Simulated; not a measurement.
Geometry relaxation, with input and output: C$_{4}$H$_{3}$N (part 1 of 2)

System: C$_{4}$H$_{3}$N.
Method: RKS PBE-D4/def2-SVP.

Figures and captions count atoms from 1; the log counts them from 0 in places.

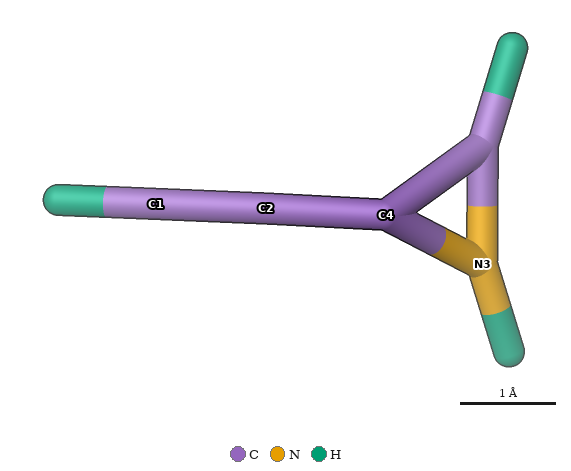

Figure 1. The starting structure (stick view, seen on its broad side; atoms are numbered from 1 in the order of the input). Bond lengths as drawn: C–C 1.20 to 1.51 Å, C–H 1.06 to 1.07 Å, C–N 1.27 to 1.51 Å and H–N 1.02 Å.

### The input
```yaml
crystal:
  periodic: [false, false, false]
  atoms:
    - {symbol: C, position_ang: [0.953606, 1.571727, 1.043781]}
    - {symbol: C, position_ang: [0.199925, 0.931815, 0.359514]}
    - {symbol: N, position_ang: [-0.172100, -0.925298, -1.129741]}
    - {symbol: C, position_ang: [-0.706136, 0.298859, -0.431258]}
    - {symbol: C, position_ang: [-0.893061, -1.162608, -0.113753]}
    - {symbol: H, position_ang: [1.615705, 2.143951, 1.647214]}
    - {symbol: H, position_ang: [0.399595, -1.113627, -1.953208]}
    - {symbol: H, position_ang: [-1.427624, -1.734902, 0.620794]}
basis:
  gaussian: {orbitals: def2-SVP}
hamiltonian: {xc: pbe, dispersion: d4}
relax: {f_tol: 0.03, max_steps: 250}
```

Run as:
```bash
dft run in.yaml --threads 2 --pin off --events-out ev --progress --plain --max-ram 4352MiB
```

### What the program printed
```
Functional definition: PBE
  name "PBE"
  cite "Perdew, Burke & Ernzerhof, Phys. Rev. Lett. 77, 3865 (1996) doi:10.1103/PhysRevLett.77.3865"
  parent pbe
  parameter kappa = 0.804
  parameter beta = 0.06672455060314922
  exchange = pbe_x(kappa = kappa, mu = beta*pi^2/3)
  correlation = pbe_c(beta = beta)
978 factors; their error is unknown
mean field evaluation 1: about -5658.6516 eV, gradient 5.6e1 eV
mean field evaluation 2: about -5621.8208 eV, gradient 1.1e2 eV
mean field evaluation 4: about -5667.3211 eV, gradient 1.6e1 eV
mean field evaluation 8: about -5667.8546 eV, gradient 1.1e0 eV
mean field evaluation 16: about -5667.8056 eV, gradient 3.8e-3 eV
mean field -5667.80559019 eV, -208.2880136631 hartree, gradient 4.0e-5 eV, S^2 0.000000; 1 other end points of the search recorded, 0 dependent functions left out
the calculation of the forces begins
reference -5667.80561950 eV, -208.2880147402 hartree; 17, 17 occupied and 68, 68 virtual orbitals, 978 factors
relax step   1: F+E_penalty+E_count = -5667.95377878 eV  Δ(F+E_penalty+E_count) = +0.000e0 eV  max|allowed force component| = 3.921e0 eV/Å  Δτ_max = 0.0000 Å  (50 SCF iters, accepted)
these checks for a lower state are left out or cut short: starts, cluster_reference, orbital_swaps, neighbouring_geometries, increment
978 factors; their error is unknown
mean field evaluation 32: about -5668.3328 eV, gradient 2.2e-5 eV
mean field -5668.33275559 eV, -208.3073866339 hartree, gradient 2.2e-5 eV, S^2 0.000000; 0 other end points of the search recorded, 0 dependent functions left out
[... from here on the field's lines of each further geometry are left out, up to the last ...]
relax step   2: F+E_penalty+E_count = -5668.47804347 eV  Δ(F+E_penalty+E_count) = -5.243e-1 eV  max|allowed force component| = 3.160e0 eV/Å  Δτ_max = 0.1056 Å  (34 SCF iters, accepted)
relax step   3: F+E_penalty+E_count = -5668.90096695 eV  Δ(F+E_penalty+E_count) = -4.229e-1 eV  max|allowed force component| = 1.197e0 eV/Å  Δτ_max = 0.1954 Å  (39 SCF iters, accepted)
relax step   4: F+E_penalty+E_count = -5669.02908878 eV  Δ(F+E_penalty+E_count) = -1.281e-1 eV  max|allowed force component| = 1.186e0 eV/Å  Δτ_max = 0.1553 Å  (32 SCF iters, accepted)
relax step   5: F+E_penalty+E_count = -5669.16137991 eV  Δ(F+E_penalty+E_count) = -1.323e-1 eV  max|allowed force component| = 1.293e0 eV/Å  Δτ_max = 0.1661 Å  (39 SCF iters, accepted)
relax step   6: F+E_penalty+E_count = -5669.28913765 eV  Δ(F+E_penalty+E_count) = -1.278e-1 eV  max|allowed force component| = 2.325e0 eV/Å  Δτ_max = 0.1905 Å  (39 SCF iters, accepted)
relax step   7: F+E_penalty+E_count = -5669.42494837 eV  Δ(F+E_penalty+E_count) = -1.358e-1 eV  max|allowed force component| = 2.157e0 eV/Å  Δτ_max = 0.1282 Å  (40 SCF iters, accepted)
relax step   8: F+E_penalty+E_count = -5669.64367861 eV  Δ(F+E_penalty+E_count) = -2.187e-1 eV  max|allowed force component| = 1.732e0 eV/Å  Δτ_max = 0.1479 Å  (39 SCF iters, accepted)
relax step   9: F+E_penalty+E_count = -5669.70342596 eV  Δ(F+E_penalty+E_count) = -5.975e-2 eV  max|allowed force component| = 3.923e-1 eV/Å  Δτ_max = 0.0737 Å  (33 SCF iters, accepted)
relax step  10: F+E_penalty+E_count = -5669.71190232 eV  Δ(F+E_penalty+E_count) = -8.476e-3 eV  max|allowed force component| = 2.212e-1 eV/Å  Δτ_max = 0.0356 Å  (34 SCF iters, accepted)
relax step  11: F+E_penalty+E_count = -5669.71431570 eV  Δ(F+E_penalty+E_count) = -2.413e-3 eV  max|allowed force component| = 6.387e-2 eV/Å  Δτ_max = 0.0109 Å  (35 SCF iters, accepted)
relax step  12: F+E_penalty+E_count = -5669.71465185 eV  Δ(F+E_penalty+E_count) = -3.362e-4 eV  max|allowed force component| = 3.541e-2 eV/Å  Δτ_max = 0.0090 Å  (35 SCF iters, accepted)
relax step  13: F+E_penalty+E_count = -5669.71557877 eV  Δ(F+E_penalty+E_count) = -9.269e-4 eV  max|allowed force component| = 8.115e-2 eV/Å  Δτ_max = 0.0403 Å  (34 SCF iters, accepted)
relax step  14: F+E_penalty+E_count = -5669.71648360 eV  Δ(F+E_penalty+E_count) = -9.048e-4 eV  max|allowed force component| = 1.355e-1 eV/Å  Δτ_max = 0.0456 Å  (35 SCF iters, accepted)
relax step  15: F+E_penalty+E_count = -5669.71508187 eV  Δ(F+E_penalty+E_count) = +1.402e-3 eV  max|allowed force component| = 4.009e-1 eV/Å  Δτ_max = 0.1259 Å  (33 SCF iters, rejected (line search))
relax step  16: F+E_penalty+E_count = -5669.71986448 eV  Δ(F+E_penalty+E_count) = -3.381e-3 eV  max|allowed force component| = 1.418e-1 eV/Å  Δτ_max = 0.0629 Å  (34 SCF iters, accepted)
relax step  17: F+E_penalty+E_count = -5669.72372557 eV  Δ(F+E_penalty+E_count) = -3.861e-3 eV  max|allowed force component| = 3.815e-1 eV/Å  Δτ_max = 0.0990 Å  (33 SCF iters, accepted)
relax step  18: F+E_penalty+E_count = -5669.72852012 eV  Δ(F+E_penalty+E_count) = -4.795e-3 eV  max|allowed force component| = 2.926e-1 eV/Å  Δτ_max = 0.0299 Å  (35 SCF iters, accepted)
relax step  19: F+E_penalty+E_count = -5669.73418131 eV  Δ(F+E_penalty+E_count) = -5.661e-3 eV  max|allowed force component| = 3.366e-1 eV/Å  Δτ_max = 0.0911 Å  (33 SCF iters, accepted)
relax step  20: F+E_penalty+E_count = -5669.74037012 eV  Δ(F+E_penalty+E_count) = -6.189e-3 eV  max|allowed force component| = 1.774e-1 eV/Å  Δτ_max = 0.0322 Å  (33 SCF iters, accepted)
relax step  21: F+E_penalty+E_count = -5669.74245493 eV  Δ(F+E_penalty+E_count) = -2.085e-3 eV  max|allowed force component| = 1.303e-1 eV/Å  Δτ_max = 0.0151 Å  (35 SCF iters, accepted)
relax step  22: F+E_penalty+E_count = -5669.74358843 eV  Δ(F+E_penalty+E_count) = -1.134e-3 eV  max|allowed force component| = 9.311e-2 eV/Å  Δτ_max = 0.0172 Å  (35 SCF iters, accepted)
relax step  23: F+E_penalty+E_count = -5669.74469331 eV  Δ(F+E_penalty+E_count) = -1.105e-3 eV  max|allowed force component| = 4.909e-2 eV/Å  Δτ_max = 0.0194 Å  (35 SCF iters, accepted)
relax step  24: F+E_penalty+E_count = -5669.74671414 eV  Δ(F+E_penalty+E_count) = -2.021e-3 eV  max|allowed force component| = 8.927e-2 eV/Å  Δτ_max = 0.0421 Å  (34 SCF iters, accepted)
relax step  25: F+E_penalty+E_count = -5669.68704424 eV  Δ(F+E_penalty+E_count) = +5.967e-2 eV  max|allowed force component| = 1.573e0 eV/Å  Δτ_max = 0.1953 Å  (38 SCF iters, rejected (line search))
relax step  26: F+E_penalty+E_count = -5669.75768602 eV  Δ(F+E_penalty+E_count) = -1.097e-2 eV  max|allowed force component| = 2.532e-1 eV/Å  Δτ_max = 0.0976 Å  (39 SCF iters, accepted)
relax step  27: F+E_penalty+E_count = -5669.76023487 eV  Δ(F+E_penalty+E_count) = -2.549e-3 eV  max|allowed force component| = 6.095e-1 eV/Å  Δτ_max = 0.1000 Å  (40 SCF iters, accepted)
relax step  28: F+E_penalty+E_count = -5669.74681434 eV  Δ(F+E_penalty+E_count) = +1.342e-2 eV  max|allowed force component| = 1.158e0 eV/Å  Δτ_max = 0.1461 Å  (41 SCF iters, rejected (line search))
relax step  29: F+E_penalty+E_count = -5669.79835032 eV  Δ(F+E_penalty+E_count) = -3.812e-2 eV  max|allowed force component| = 5.326e-1 eV/Å  Δτ_max = 0.0730 Å  (33 SCF iters, accepted)
relax step  30: F+E_penalty+E_count = -5669.82421060 eV  Δ(F+E_penalty+E_count) = -2.586e-2 eV  max|allowed force component| = 6.757e-1 eV/Å  Δτ_max = 0.0723 Å  (34 SCF iters, accepted)
relax step  31: F+E_penalty+E_count = -5669.86494055 eV  Δ(F+E_penalty+E_count) = -4.073e-2 eV  max|allowed force component| = 7.539e-1 eV/Å  Δτ_max = 0.1125 Å  (40 SCF iters, accepted)
relax step  32: F+E_penalty+E_count = -5669.88231675 eV  Δ(F+E_penalty+E_count) = -1.738e-2 eV  max|allowed force component| = 1.642e0 eV/Å  Δτ_max = 0.1406 Å  (40 SCF iters, accepted)
relax step  33: F+E_penalty+E_count = -5669.91325476 eV  Δ(F+E_penalty+E_count) = -3.094e-2 eV  max|allowed force component| = 7.449e-1 eV/Å  Δτ_max = 0.0934 Å  (35 SCF iters, accepted)
relax step  34: F+E_penalty+E_count = -5669.92655764 eV  Δ(F+E_penalty+E_count) = -1.330e-2 eV  max|allowed force component| = 8.522e-1 eV/Å  Δτ_max = 0.0570 Å  (34 SCF iters, accepted)
relax step  35: F+E_penalty+E_count = -5669.80321457 eV  Δ(F+E_penalty+E_count) = +1.233e-1 eV  max|allowed force component| = 1.459e0 eV/Å  Δτ_max = 0.1903 Å  (38 SCF iters, rejected (line search))
relax step  36: F+E_penalty+E_count = -5669.94206103 eV  Δ(F+E_penalty+E_count) = -1.550e-2 eV  max|allowed force component| = 5.745e-1 eV/Å  Δτ_max = 0.0155 Å  (35 SCF iters, accepted)
relax step  37: F+E_penalty+E_count = -5669.94871514 eV  Δ(F+E_penalty+E_count) = -6.654e-3 eV  max|allowed force component| = 3.089e-1 eV/Å  Δτ_max = 0.0649 Å  (34 SCF iters, accepted)
relax step  38: F+E_penalty+E_count = -5669.95501059 eV  Δ(F+E_penalty+E_count) = -6.295e-3 eV  max|allowed force component| = 2.995e-1 eV/Å  Δτ_max = 0.0480 Å  (34 SCF iters, accepted)
relax step  39: F+E_penalty+E_count = -5669.95806750 eV  Δ(F+E_penalty+E_count) = -3.057e-3 eV  max|allowed force component| = 2.106e-1 eV/Å  Δτ_max = 0.0075 Å  (35 SCF iters, accepted)
relax step  40: F+E_penalty+E_count = -5669.93288871 eV  Δ(F+E_penalty+E_count) = +2.518e-2 eV  max|allowed force component| = 3.620e-1 eV/Å  Δτ_max = 0.1594 Å  (39 SCF iters, rejected (line search))
relax step  41: F+E_penalty+E_count = -5669.96437707 eV  Δ(F+E_penalty+E_count) = -6.310e-3 eV  max|allowed force component| = 1.599e-1 eV/Å  Δτ_max = 0.0528 Å  (34 SCF iters, accepted)
relax step  42: F+E_penalty+E_count = -5669.95647117 eV  Δ(F+E_penalty+E_count) = +7.906e-3 eV  max|allowed force component| = 4.710e-1 eV/Å  Δτ_max = 0.0999 Å  (34 SCF iters, rejected (line search))
relax step  43: F+E_penalty+E_count = -5669.96857135 eV  Δ(F+E_penalty+E_count) = -4.194e-3 eV  max|allowed force component| = 7.313e-2 eV/Å  Δτ_max = 0.0488 Å  (34 SCF iters, accepted)
relax step  44: F+E_penalty+E_count = -5669.97036350 eV  Δ(F+E_penalty+E_count) = -1.792e-3 eV  max|allowed force component| = 5.989e-2 eV/Å  Δτ_max = 0.0499 Å  (34 SCF iters, accepted)
relax step  45: F+E_penalty+E_count = -5669.97017327 eV  Δ(F+E_penalty+E_count) = +1.902e-4 eV  max|allowed force component| = 2.681e-1 eV/Å  Δτ_max = 0.0731 Å  (34 SCF iters, rejected (line search))
relax step  46: F+E_penalty+E_count = -5669.97134928 eV  Δ(F+E_penalty+E_count) = -9.858e-4 eV  max|allowed force component| = 1.136e-1 eV/Å  Δτ_max = 0.0356 Å  (34 SCF iters, accepted)
relax step  47: F+E_penalty+E_count = -5669.97215833 eV  Δ(F+E_penalty+E_count) = -8.091e-4 eV  max|allowed force component| = 9.753e-2 eV/Å  Δτ_max = 0.0213 Å  (35 SCF iters, accepted)
relax step  48: F+E_penalty+E_count = -5669.97234832 eV  Δ(F+E_penalty+E_count) = -1.900e-4 eV  max|allowed force component| = 6.135e-2 eV/Å  Δτ_max = 0.0129 Å  (35 SCF iters, accepted)
relax step  49: F+E_penalty+E_count = -5669.97272646 eV  Δ(F+E_penalty+E_count) = -3.781e-4 eV  max|allowed force component| = 3.366e-2 eV/Å  Δτ_max = 0.0153 Å  (35 SCF iters, accepted)
relax step  50: F+E_penalty+E_count = -5669.97310304 eV  Δ(F+E_penalty+E_count) = -3.766e-4 eV  max|allowed force component| = 4.441e-2 eV/Å  Δτ_max = 0.0314 Å  (34 SCF iters, accepted)
relax step  51: F+E_penalty+E_count = -5669.90440603 eV  Δ(F+E_penalty+E_count) = +6.870e-2 eV  max|allowed force component| = 1.545e0 eV/Å  Δτ_max = 0.0661 Å  (40 SCF iters, rejected (line search))
relax step  52: F+E_penalty+E_count = -5669.97335355 eV  Δ(F+E_penalty+E_count) = -2.505e-4 eV  max|allowed force component| = 5.771e-2 eV/Å  Δτ_max = 0.0323 Å  (34 SCF iters, accepted)
relax step  53: F+E_penalty+E_count = -5669.97275945 eV  Δ(F+E_penalty+E_count) = +5.941e-4 eV  max|allowed force component| = 7.600e-2 eV/Å  Δτ_max = 0.0191 Å  (36 SCF iters, rejected (line search))
relax step  54: F+E_penalty+E_count = -5669.97358327 eV  Δ(F+E_penalty+E_count) = -2.297e-4 eV  max|allowed force component| = 5.345e-2 eV/Å  Δτ_max = 0.0093 Å  (35 SCF iters, accepted)
relax step  55: F+E_penalty+E_count = -5669.97351842 eV  Δ(F+E_penalty+E_count) = +6.485e-5 eV  max|allowed force component| = 6.292e-2 eV/Å  Δτ_max = 0.0165 Å  (35 SCF iters, rejected (line search))
the calculation of the forces begins
reference -5669.84146461 eV, -208.3628306679 hartree; 17, 17 occupied and 68, 68 virtual orbitals, 978 factors
relax step  56: F+E_penalty+E_count = -5669.97373519 eV  Δ(F+E_penalty+E_count) = -1.519e-4 eV  max|allowed force component| = 1.551e-2 eV/Å  Δτ_max = 0.0080 Å  (35 SCF iters, accepted)
978 factors; their error is unknown
mean field evaluation 448: about -5669.8414 eV, gradient 2.8e-5 eV
```

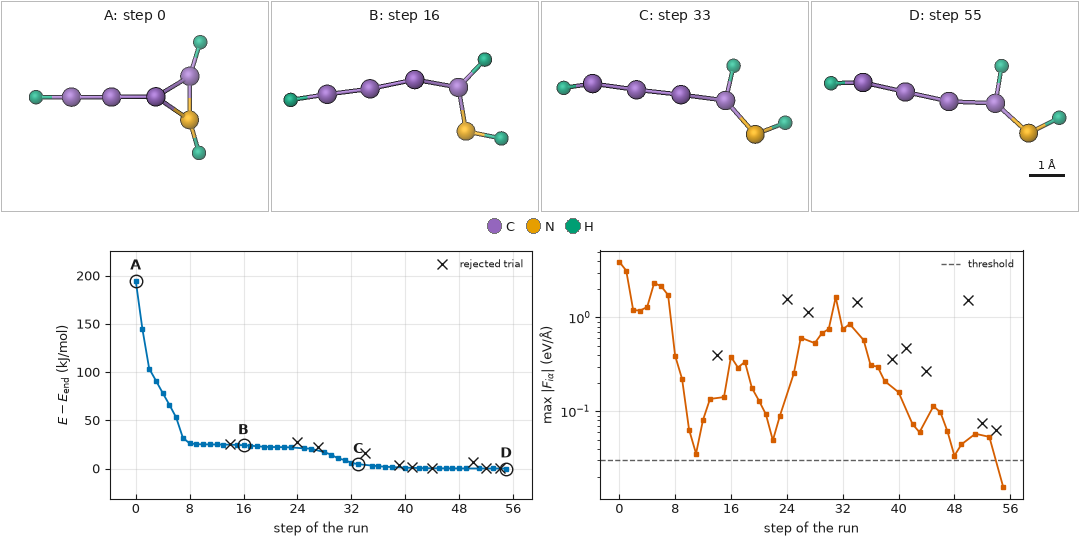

Figure 2. Frames of the relaxation (ball-and-stick view, seen on its broad side) above the curves, on which the letters mark them (the first geometry is step 0 here and step 1 in the log).

Timing: the run behind this (8 atoms in its input) needed 79 s of wall time on 2 threads of Intel Xeon Platinum 8259CL. The host was shared, and the program was a development build.
